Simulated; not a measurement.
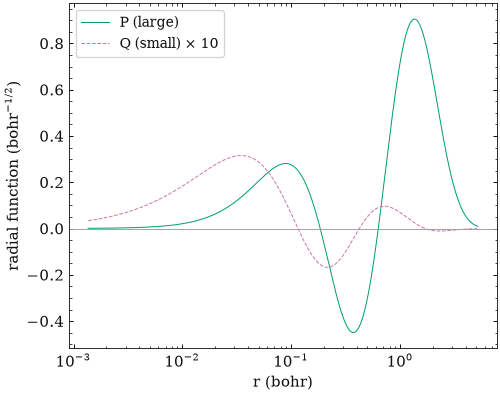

System: the rubidium ion Rb³⁺, configuration [Ar] 3d10 4s2 4p4 (4p1/2: 2, 4p3/2: 2). Level of theory: Dirac Kohn-Sham, PBEsol, spin-unpolarised, spherical densities, point nucleus. Computed with the in-house radial solver.

The plot shows the large and small radial components of one occupied spinor.

Q: Which spinor (n, l, j) is it?

Answer: It is 4p1/2. The spinor has κ = 1: the large component has l = 1 and 2 radial nodes (r = 0.184 and 0.629 bohr), the small one has l = 0. The small component carries 0.014 % of the norm; ⟨r⟩ = 1.55 bohr and the eigenvalue is −47.4 eV. The nodes of P give n − l − 1 and its extent picks the shell; Q has as many nodes as P for κ < 0 and one more for κ > 0.

The run behind this needed 0.12 s (wall time) on one thread (processor not recorded).
